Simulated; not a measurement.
## H_i (bond centre, by O) in Na2WO4 (Fd-3m), charge +1

Aim: the structure, spin and electronic states of H_i (bond centre, by O) in Na2WO4 (Fd-3m) with charge +1. The model is a cell of 56 host atoms with 1 H put in.

Main program and level: unnamed code; plane-wave PAW DFT, PBEsol; relaxation and single points of a defect supercell at fixed charge in a uniform background.

### Step 1. The structure

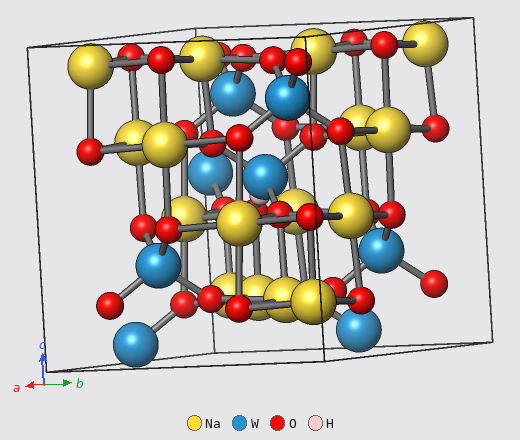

Start, viewed slightly off an axis; sodium yellow, tungsten blue, oxygen red, hydrogen pink.

The cell holds 57 atoms: 16 Na, 8 W, 32 O and 1 H. Cell: a = 9.109 Å, b = 9.109 Å, c = 9.109 Å, α = 90.0°, β = 90.0°, γ = 90.0°. It derives from Na2WO4 (space group Fd-3m). Nearest the centre at fractional (0.443, 0.443, 0.443): H57 at 0.00 Å, O53 at 0.89 Å, W24 at 0.90 Å, O47 at 2.25 Å, O42 at 2.25 Å, O52 at 2.25 Å, Na9 at 3.03 Å, Na1 at 3.03 Å. The cell carries charge +1.

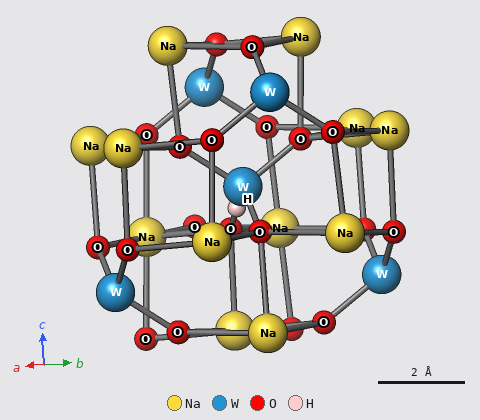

The atoms within 5 Å of the centre.

Screening for the image-charge correction: ε∞ = 2.87, ε0 = 6.09, from a response run on this crystal (DFPT, PBEsol) at that run's own cell.

The cell's shortest repeat is 9.1 Å.

### Step 2. Relaxation, PBEsol

Random displacements of about 0.05 Å break the site symmetry at the start, so that the relaxation can reach a distorted minimum if there is one. Forces are taken at the zone centre alone. The cell holds 1 electron fewer than the neutral one, with a uniform background that keeps it neutral on the whole.

Input file qp1.relax_smeared/input.yaml:

```yaml
crystal:
  lattice:
    - [9.1091061, 0.0, 0.0]
    - [0.0, 9.1091061, 0.0]
    - [0.0, 0.0, 9.1091061]
  atoms:
    - { symbol: Na, position: [0.125, 0.375, 0.375] }
    - { symbol: Na, position: [0.125, 0.875, 0.875] }
    - { symbol: Na, position: [0.625, 0.375, 0.875] }
    - { symbol: Na, position: [0.625, 0.875, 0.375] }
    - { symbol: Na, position: [0.375, 0.125, 0.375] }
    - { symbol: Na, position: [0.375, 0.625, 0.875] }
    - { symbol: Na, position: [0.875, 0.125, 0.875] }
    - { symbol: Na, position: [0.875, 0.625, 0.375] }
    - { symbol: Na, position: [0.375, 0.375, 0.125] }
    - { symbol: Na, position: [0.375, 0.875, 0.625] }
    - { symbol: Na, position: [0.875, 0.375, 0.625] }
    - { symbol: Na, position: [0.875, 0.875, 0.125] }
    - { symbol: Na, position: [0.125, 0.125, 0.125] }
    - { symbol: Na, position: [0.125, 0.625, 0.625] }
    - { symbol: Na, position: [0.625, 0.125, 0.625] }
    - { symbol: Na, position: [0.625, 0.625, 0.125] }
    - { symbol: W, position: [0.25, 0.25, 0.75] }
    - { symbol: W, position: [0.25, 0.75, 0.25] }
    - { symbol: W, position: [0.75, 0.25, 0.25] }
    - { symbol: W, position: [0.75, 0.75, 0.75] }
    - { symbol: W, position: [0.0, 0.0, 0.5] }
    - { symbol: W, position: [0.0, 0.5, 0.0] }
    - { symbol: W, position: [0.5, 0.0, 0.0] }
    - { symbol: W, position: [0.5, 0.5, 0.5] }
    - { symbol: O, position: [0.36328797, 0.13671203, 0.63671203] }
    - { symbol: O, position: [0.36328797, 0.63671203, 0.13671203] }
    - { symbol: O, position: [0.86328797, 0.13671203, 0.13671203] }
    - { symbol: O, position: [0.86328797, 0.63671203, 0.63671203] }
    - { symbol: O, position: [0.13671203, 0.36328797, 0.63671203] }
    - { symbol: O, position: [0.13671203, 0.86328797, 0.13671203] }
    - { symbol: O, position: [0.63671203, 0.36328797, 0.13671203] }
    - { symbol: O, position: [0.63671203, 0.86328797, 0.63671203] }
    - { symbol: O, position: [0.13671203, 0.13671203, 0.86328797] }
    - { symbol: O, position: [0.13671203, 0.63671203, 0.36328797] }
    - { symbol: O, position: [0.63671203, 0.13671203, 0.36328797] }
    - { symbol: O, position: [0.63671203, 0.63671203, 0.86328797] }
    - { symbol: O, position: [0.36328797, 0.36328797, 0.86328797] }
    - { symbol: O, position: [0.36328797, 0.86328797, 0.36328797] }
    - { symbol: O, position: [0.86328797, 0.36328797, 0.36328797] }
    - { symbol: O, position: [0.86328797, 0.86328797, 0.86328797] }
    - { symbol: O, position: [0.38671203, 0.11328797, 0.11328797] }
    - { symbol: O, position: [0.38671203, 0.61328797, 0.61328797] }
    - { symbol: O, position: [0.88671203, 0.11328797, 0.61328797] }
    - { symbol: O, position: [0.88671203, 0.61328797, 0.11328797] }
    - { symbol: O, position: [0.11328797, 0.38671203, 0.11328797] }
    - { symbol: O, position: [0.11328797, 0.88671203, 0.61328797] }
    - { symbol: O, position: [0.61328797, 0.38671203, 0.61328797] }
    - { symbol: O, position: [0.61328797, 0.88671203, 0.11328797] }
    - { symbol: O, position: [0.11328797, 0.11328797, 0.38671203] }
    - { symbol: O, position: [0.11328797, 0.61328797, 0.88671203] }
    - { symbol: O, position: [0.61328797, 0.11328797, 0.88671203] }
    - { symbol: O, position: [0.61328797, 0.61328797, 0.38671203] }
    - { symbol: O, position: [0.38671203, 0.38671203, 0.38671203] }
    - { symbol: O, position: [0.38671203, 0.88671203, 0.88671203] }
    - { symbol: O, position: [0.88671203, 0.38671203, 0.88671203] }
    - { symbol: O, position: [0.88671203, 0.88671203, 0.38671203] }
  supercell: [1, 1, 1]
  defects:
    - { interstitial: { symbol: H, position: [0.442943, 0.442943, 0.442943] } }
total_charge: 1
basis:
  ecutwfc: 420
  xc_grid: 2
hamiltonian:
  xc: pbesol
kpoints:
  mp_grid: { grid: [1, 1, 1] }
scf:
  occupations: { method: fermi_dirac, width: 0.01 }
  max_iter: 100
output:
  forces: true
  charged_corrections: { epsilon: 2.87, static_epsilon: 6.09 }
relax:
  f_tol: 0.01
  max_steps: 80
  random_displacement: { amplitude: 0.05, seed: 7 }
checkpoint:
  write: "../qp1.relax_smeared.run"
  compress: false
  write_wavefunctions: true
  write_every: 100000
```

Started as:

```sh
dft run input.yaml --threads 4 --pin off --max-ram 7536MiB --backend cpu --events-out ev --progress --plain --runs-dir out
```

Numbers of over 12 decimals in the logs are rounded to 6 here.

The log of the run:

```text
[... repeated set-up lines and file paths are left out, and long positions are rounded to six places ...]
Engine: dft, x86_64-unknown-linux-gnu
Pseudopotentials: kind: paw
Pseudopotential: Na, paw, valence charge 9, recommended cutoff 420 eV (normal), Na.paw
Pseudopotential: W, paw, valence charge 14, recommended cutoff 420 eV (normal), W.paw
Pseudopotential: O, paw, valence charge 6, recommended cutoff 420 eV (normal), O.paw
Pseudopotential: H, paw, valence charge 1, recommended cutoff 420 eV (normal), H.paw
Functional definition: PBEsol
  exchange = pbesol_x
  correlation = pbesol_c
Crystal: 57 atoms, lattice volume = 755.835 Å³
Basis set: ecut = 420 eV, 14771 PW (Γ), exchange–correlation on 128×128×128 points (8 copies of the dense FFT grid, shifted against one another)
Bands: 281, of which v1, the nominal top of the filled ones, is band 224 counted from 1 (223 counted from 0)
Symmetry: 1 space group operations
k-points: 1
Non-local potential: Na, projectors of the file, l = 0: 3, l = 1: 2, l = 2: 1
Non-local potential: W, projectors of the file, l = 0: 3, l = 1: 2, l = 2: 2, l = 3: 1
Non-local potential: O, projectors of the file, l = 0: 2, l = 1: 2, l = 2: 1
Non-local potential: H, projectors of the file, l = 0: 2, l = 1: 1
PAW form: soft (Blöchl's): semilocal exchange-correlation on the pseudo side does not see the compensation charge
PAW frozen core: Na, regenerated for the run's functional, and the local potential with it (the file was generated under x = pbe(κ = 0.804, μ = 0.219515), c = pbe(β = 0.066725))
PAW frozen core: W, regenerated for the run's functional, and the local potential with it (the file was generated under x = pbe(κ = 0.804, μ = 0.219515), c = pbe(β = 0.066725))
PAW frozen core: O, regenerated for the run's functional, and the local potential with it (the file was generated under x = pbe(κ = 0.804, μ = 0.219515), c = pbe(β = 0.066725))
PAW one-centre angular grid: Na, 110 points (default); XC on 64 Gauss nodes
PAW one-centre angular grid: W, 590 points (default); XC on 64 Gauss nodes
PAW one-centre angular grid: O, 110 points (default); XC on 64 Gauss nodes
PAW one-centre angular grid: H, 110 points (default); XC on 64 Gauss nodes
Initial density: superposition of atomic densities (neutral atoms scaled as one to the charged cell's electrons: chi_scale 0, normalization atom), corrected by the library's trained network
Initial wavefunctions: pseudopotential atomic-orbital guess
Functional: x = pbesol(κ = 0.804, μ = 0.123457), c = pbesol(β = 0.046)
SCF iter   1: F=—  HF=-123653.598076 eV  |F-HF|=—  |Δ(HF+E_count)|=         —  Δρ=2.54e-2  dr2=6.53e0  ethr=1.77e-3  ⟨swp⟩=6.0  Hψ=1009  notcnv=0  defer=39
preconditioner: auto → Resta (q_TF=auto, 2.501 Å⁻¹)  ε∞=3.5  [insulator: Δε(μ)=3.588 eV  Ē_g=16.124 eV  σ=0.010 eV  W_gap=1.00  n_scr=202 (ndim 8)  ℏωp=25.3 eV  f_vac=0.048  D(μ)=0.00/eV (n_scr^D=0)  ε∞_Penn≈3.5]
SCF iter   2: F=—  HF=-123652.390972 eV  |F-HF|=—  |Δ(HF+E_count)|=    1.21e0  Δρ=1.43e-2  dr2=2.14e0  ethr=1.46e-3  ⟨swp⟩=3.0  Hψ=531  notcnv=0  defer=53
SCF iter   3: F=—  HF=-123652.031638 eV  |F-HF|=—  |Δ(HF+E_count)|=   3.59e-1  Δρ=5.19e-3  dr2=4.58e-1  ethr=4.77e-4  ⟨swp⟩=3.0  Hψ=507  notcnv=0  defer=53
SCF iter   4: F=—  HF=-123651.901623 eV  |F-HF|=—  |Δ(HF+E_count)|=   1.30e-1  Δρ=5.64e-3  dr2=2.95e-1  ethr=1.02e-4  ⟨swp⟩=4.0  Hψ=761  notcnv=0  defer=53
SCF iter   5: F=—  HF=-123651.838214 eV  |F-HF|=—  |Δ(HF+E_count)|=   6.34e-2  Δρ=1.22e-3  dr2=1.62e-2  ethr=6.59e-5  ⟨swp⟩=5.0  Hψ=414  notcnv=0  defer=53
SCF iter   6: F=—  HF=-123651.836594 eV  |F-HF|=—  |Δ(HF+E_count)|=   1.62e-3  Δρ=1.09e-3  dr2=9.43e-3  ethr=3.62e-6  ⟨swp⟩=5.0  Hψ=540  notcnv=0  defer=51
SCF iter   7: F=—  HF=-123651.835313 eV  |F-HF|=—  |Δ(HF+E_count)|=   1.28e-3  Δρ=2.94e-4  dr2=5.28e-4  ethr=2.11e-6  ⟨swp⟩=2.0  Hψ=412  notcnv=0  defer=51
SCF iter   8: F=—  HF=-123651.843396 eV  |F-HF|=—  |Δ(HF+E_count)|=   8.08e-3  Δρ=1.61e-4  dr2=1.93e-4  ethr=1.18e-7  ⟨swp⟩=2.0  Hψ=460  notcnv=0  defer=51
SCF iter   9: F=—  HF=-123651.843413 eV  |F-HF|=—  |Δ(HF+E_count)|=   1.65e-5  Δρ=5.45e-5  dr2=2.20e-5  ethr=4.30e-8  ⟨swp⟩=2.0  Hψ=406  notcnv=0  defer=51
SCF iter  10: F=—  HF=-123651.843423 eV  |F-HF|=—  |Δ(HF+E_count)|=   1.01e-5  Δρ=2.60e-5  dr2=4.72e-6  ethr=4.90e-9  ⟨swp⟩=2.0  Hψ=357  notcnv=0  defer=51
SCF iter  11: F=—  HF=-123651.843425 eV  |F-HF|=—  |Δ(HF+E_count)|=   2.73e-6  Δρ=2.41e-5  dr2=4.84e-6  ethr=5.58e-10  ⟨swp⟩=5.0  Hψ=872  notcnv=0
SCF iter  12: F=-123651.843425 eV  HF=-123651.843425 eV  |F-HF|=9.04e-8  |Δ(HF+E_count)|=   3.63e-7  Δρ=5.75e-6  dr2=2.67e-7  ethr=5.58e-10  ⟨swp⟩=3.0  Hψ=811  notcnv=0
SCF 1 converged in 12 iterations: F = -123651.843425 eV  dr2 = 2.67e-7
  greatest PAW one-centre occupation: 1.000 electrons in one spin orbital (limit 2), on the W atom at site 21 (counted from 0), in its partial waves of l = 0
relax step   1: F+E_penalty+E_count = -123651.84342516 eV  Δ(F+E_penalty+E_count) = +0.000e0 eV  max|allowed force component| = 5.318e1 eV/Å  Δτ_max = 0.0000 Å  (12 SCF iters, dr2 threshold 2.50e-6 eV, accepted)
[... the SCF cycles and remarks between the steps are left out from here to the last step ...]
relax step   2: F+E_penalty+E_count = -123667.24807066 eV  Δ(F+E_penalty+E_count) = -1.540e1 eV  max|allowed force component| = 8.246e0 eV/Å  Δτ_max = 0.1968 Å  (8 SCF iters, dr2 threshold 1.00e-4 eV, accepted)
relax step   3: F+E_penalty+E_count = -123669.73204070 eV  Δ(F+E_penalty+E_count) = -2.484e0 eV  max|allowed force component| = 3.925e0 eV/Å  Δτ_max = 0.1999 Å  (7 SCF iters, dr2 threshold 1.00e-4 eV, accepted)
relax step   4: F+E_penalty+E_count = -123670.84340620 eV  Δ(F+E_penalty+E_count) = -1.111e0 eV  max|allowed force component| = 2.891e0 eV/Å  Δτ_max = 0.1948 Å  (7 SCF iters, dr2 threshold 1.00e-4 eV, accepted)
relax step   5: F+E_penalty+E_count = -123671.43229895 eV  Δ(F+E_penalty+E_count) = -5.889e-1 eV  max|allowed force component| = 3.061e0 eV/Å  Δτ_max = 0.1981 Å  (6 SCF iters, dr2 threshold 1.00e-4 eV, accepted)
relax step   6: F+E_penalty+E_count = -123672.20305579 eV  Δ(F+E_penalty+E_count) = -7.708e-1 eV  max|allowed force component| = 3.343e0 eV/Å  Δτ_max = 0.1975 Å  (6 SCF iters, dr2 threshold 1.00e-4 eV, accepted)
relax step   7: F+E_penalty+E_count = -123673.37551991 eV  Δ(F+E_penalty+E_count) = -1.172e0 eV  max|allowed force component| = 4.344e0 eV/Å  Δτ_max = 0.1979 Å  (7 SCF iters, dr2 threshold 1.00e-4 eV, accepted)
relax step   8: F+E_penalty+E_count = -123674.32438955 eV  Δ(F+E_penalty+E_count) = -9.489e-1 eV  max|allowed force component| = 2.984e0 eV/Å  Δτ_max = 0.1948 Å  (6 SCF iters, dr2 threshold 1.00e-4 eV, accepted)
relax step   9: F+E_penalty+E_count = -123674.86870659 eV  Δ(F+E_penalty+E_count) = -5.443e-1 eV  max|allowed force component| = 1.721e0 eV/Å  Δτ_max = 0.1904 Å  (7 SCF iters, dr2 threshold 1.00e-4 eV, accepted)
relax step  10: F+E_penalty+E_count = -123675.08195680 eV  Δ(F+E_penalty+E_count) = -2.133e-1 eV  max|allowed force component| = 6.644e-1 eV/Å  Δτ_max = 0.2000 Å  (6 SCF iters, dr2 threshold 1.00e-4 eV, accepted)
relax step  11: F+E_penalty+E_count = -123675.22775379 eV  Δ(F+E_penalty+E_count) = -1.458e-1 eV  max|allowed force component| = 2.823e-1 eV/Å  Δτ_max = 0.1961 Å  (6 SCF iters, dr2 threshold 6.58e-5 eV, accepted)
relax step  12: F+E_penalty+E_count = -123675.28355901 eV  Δ(F+E_penalty+E_count) = -5.581e-2 eV  max|allowed force component| = 2.794e-1 eV/Å  Δτ_max = 0.1949 Å  (7 SCF iters, dr2 threshold 1.19e-5 eV, accepted)
relax step  13: F+E_penalty+E_count = -123675.29954267 eV  Δ(F+E_penalty+E_count) = -1.598e-2 eV  max|allowed force component| = 1.549e-1 eV/Å  Δτ_max = 0.0450 Å  (6 SCF iters, dr2 threshold 1.41e-5 eV, accepted)
relax step  14: F+E_penalty+E_count = -123675.30307033 eV  Δ(F+E_penalty+E_count) = -3.528e-3 eV  max|allowed force component| = 7.352e-2 eV/Å  Δτ_max = 0.0110 Å  (5 SCF iters, dr2 threshold 7.37e-6 eV, accepted)
relax step  15: F+E_penalty+E_count = -123675.30409085 eV  Δ(F+E_penalty+E_count) = -1.021e-3 eV  max|allowed force component| = 3.296e-2 eV/Å  Δτ_max = 0.0113 Å  (6 SCF iters, dr2 threshold 1.22e-6 eV, accepted)
relax step  16: F+E_penalty+E_count = -123675.30440808 eV  Δ(F+E_penalty+E_count) = -3.172e-4 eV  max|allowed force component| = 2.590e-2 eV/Å  Δτ_max = 0.0120 Å  (7 SCF iters, dr2 threshold 2.18e-7 eV, accepted)
relax step  17: F+E_penalty+E_count = -123675.30440677 eV  Δ(F+E_penalty+E_count) = +1.312e-6 eV  max|allowed force component| = 5.245e-2 eV/Å  Δτ_max = 0.0065 Å  (6 SCF iters, dr2 threshold 1.35e-7 eV, rejected (line search))
relax step  18: F+E_penalty+E_count = -123675.30440806 eV  Δ(F+E_penalty+E_count) = +1.695e-8 eV  max|allowed force component| = 2.590e-2 eV/Å  Δτ_max = 0.0000 Å  (7 SCF iters, accepted)
relax step  19: F+E_penalty+E_count = -123675.30440722 eV  Δ(F+E_penalty+E_count) = +8.458e-7 eV  max|allowed force component| = 5.237e-2 eV/Å  Δτ_max = 0.0064 Å  (6 SCF iters, dr2 threshold 4.14e-7 eV, rejected (line search))
SCF iter   1: F=—  HF=-123675.299919 eV  |F-HF|=—  |Δ(HF+E_count)|=         —  Δρ=2.10e-4  dr2=1.76e-4  ethr=3.47e-7  ⟨swp⟩=4.0  Hψ=645  notcnv=0  defer=52
SCF iter   2: F=—  HF=-123675.299883 eV  |F-HF|=—  |Δ(HF+E_count)|=   3.59e-5  Δρ=1.09e-4  dr2=4.69e-5  ethr=3.93e-8  ⟨swp⟩=2.0  Hψ=457  notcnv=0  defer=52
SCF iter   3: F=—  HF=-123675.304506 eV  |F-HF|=—  |Δ(HF+E_count)|=   4.62e-3  Δρ=5.73e-5  dr2=2.08e-5  ethr=1.05e-8  ⟨swp⟩=3.0  Hψ=447  notcnv=0  defer=52
SCF iter   4: F=—  HF=-123675.304502 eV  |F-HF|=—  |Δ(HF+E_count)|=   3.70e-6  Δρ=1.35e-5  dr2=1.22e-6  ethr=4.63e-9  ⟨swp⟩=2.0  Hψ=405  notcnv=0  defer=52
SCF iter   5: F=—  HF=-123675.304503 eV  |F-HF|=—  |Δ(HF+E_count)|=   2.91e-7  Δρ=8.00e-6  dr2=4.01e-7  ethr=2.73e-10  ⟨swp⟩=3.0  Hψ=358  notcnv=0  defer=52
SCF iter   6: F=-123675.304503 eV  HF=-123675.304503 eV  |F-HF|=2.03e-8  |Δ(HF+E_count)|=   6.52e-8  Δρ=3.41e-6  dr2=7.93e-8  ethr=2.23e-11  ⟨swp⟩=3.0  Hψ=878  notcnv=0
SCF 20 converged in 6 iterations: F = -123675.304503 eV  dr2 = 7.93e-8
relax step  20: F+E_penalty+E_count = -123675.30450271 eV  Δ(F+E_penalty+E_count) = -9.464e-5 eV  max|allowed force component| = 6.383e-3 eV/Å  Δτ_max = 0.0031 Å  (6 SCF iters, accepted)
NSCF: frozen V_eff on 1 k-points
the band table was solved once a step of the walk had ended and its energy, with any forces and stress, was formed, with the checks that follow a solve (1016 applications of the Hamiltonian). They found nothing against the state; [...]
SCF converged after 6 iterations
Free energy (F): -123675.304503 eV
Harris-Foulkes:  -123675.304503 eV  (|F-HF|=2.03e-8)
Internal energy: -123675.304503 eV  (E = F + TS)
E sigma→0 (E₀):  -123675.304503 eV
Fermi energy:    6.581381 eV
--- Per-component energies (eV) ---
  E_band       = -5806.338494
  E_kinetic    = 11098.906975
  E_local      = -40192.058138  (includes V_loc(G=0)·N_el)
  E_nonlocal   = 3421.102875
  E_hartree    = 14153.736047
  E_xc         = -5051.819888
  E_vxc        = -5671.687862  (∫ρ·V_xc dr)
  E_paw        = -76411.024126  (= ΣΔE_a)
  E_vpaw       = -2770.149406  (= ΣTr[D̂ρ^β])
  E_aug_tail   = 0.077692  (compensation charges beyond the density's cutoff)
  E_ewald      = -30698.004590
  E_core_change = 3.778651  (= ΣΔE_core)
  E_smearing   = -0.000000  (= −TS)
  E_closure    = 0.000000  (closes the sum)
  E_deformation_potential = 14.278557  (in the stress; not in F)
  Σ components = -123675.304503   (vs F -123675.304503, Δ=0.00e0)
--- Forces (eV/Å), atoms counted from 1 ---
  atom   1  Na     0.00072375     0.00012074     0.00040073
  atom   2  Na    -0.00027216    -0.00086597     0.00023340
  [... 2 atoms left out ...]
  atom   5  Na    -0.00225856    -0.00103773     0.00086085
  [... 3 atoms left out ...]
  atom   9  Na     0.00057644    -0.00007736     0.00013227
  [... 14 atoms left out ...]
  atom  24  W     -0.00269226    -0.00456009    -0.00069537
  atom  25  O      0.00298333    -0.00018653    -0.00638048
  [... 16 atoms left out ...]
  atom  42  O     -0.00274285     0.00149482     0.00148602
  [... 4 atoms left out ...]
  atom  47  O      0.00026167     0.00028675     0.00078431
  [... 4 atoms left out ...]
  atom  52  O      0.00243699     0.00166360    -0.00270111
  atom  53  O      0.00243650     0.00117995     0.00429536
  [... 3 atoms left out ...]
  atom  57  H      0.00384215    -0.00044840    -0.00022890
  max |Σ_I F_I| component: 2.08e-4 eV/Å
--- Charged-cell corrections in eV (Makov–Payne, q = +1.000 e, ε = 6.090) ---
  F (periodic)     = -123675.304503  (uncorrected; the corrections below are reported, never added to it)
  E_corr1          = +0.368242  (monopole, q²α_M/2εL)
  F Makov-Payne    = -123674.936260  (F + E_corr1; no measured alignment; for a localised charge, not one spread in a band: unchecked)
  no potential alignment in this run, which stands beside a crystal: run the host's input off dft write-host-input, and read the two finished runs by dft place-levels (neither reads a slab, a wire or a sheet, whose cell leaves a vacuum)
--- Band table (eV) ---
  k-point 0: bands = ["-69.1520", "-68.6623", "-68.3901", "-68.3664", [... 273 left out ...] "14.4342", "14.4991", "14.5145", "14.5352"]
--- Relaxed structure (20 steps of the walk, 18 accepted, 0 SCFs on fresh bases) ---
  F+E_penalty+E_count = -123675.30450271 eV   max|allowed force component| = 6.383e-3 eV/Å
  atoms:
    - { symbol: Na, position: [0.113697, 0.373359, 0.370957] }
    - { symbol: Na, position: [0.126387, 0.875688, 0.874102] }
    [... 2 atoms left out ...]
    - { symbol: Na, position: [0.375100, 0.096040, 0.348229] }
    [... 3 atoms left out ...]
    - { symbol: Na, position: [0.372627, 0.372429, 0.119498] }
    [... 14 atoms left out ...]
    - { symbol: W, position: [0.506806, 0.505706, 0.508223] }
    - { symbol: O, position: [0.365174, 0.165314, 0.612452] }
    [... 16 atoms left out ...]
    - { symbol: O, position: [0.395476, 0.620055, 0.617421] }
    [... 4 atoms left out ...]
    - { symbol: O, position: [0.621711, 0.401495, 0.622800] }
    [... 4 atoms left out ...]
    - { symbol: O, position: [0.612042, 0.611975, 0.385514] }
    - { symbol: O, position: [0.385683, 0.365380, 0.414700] }
    [... 3 atoms left out ...]
    - { symbol: H, position: [0.373702, 0.282994, 0.495636] }
```

Run time: 54 s. Hardware: 4 threads of Intel Xeon Platinum 8488C (Sapphire Rapids), shared host; peak memory 1.1 GiB.

(Part 1 of 2 ends here.)

[Logs are printed without paths, hosts, clocks, repeated set-up lines and the standing remarks that a program may print on its own settings, such as how far it seeks lower states.]

[Hosts, paths, dates, database ids (printed as entryN), source tags and the programs' standing remarks are cut or masked in the printed files.]

[A defect's name tells the site on which it was built; relaxed atoms can leave that site.]

[For some hosts the program warned that the k-mesh of the response run may be too coarse for force constants and the static dielectric constant; such warnings are not shown here.]
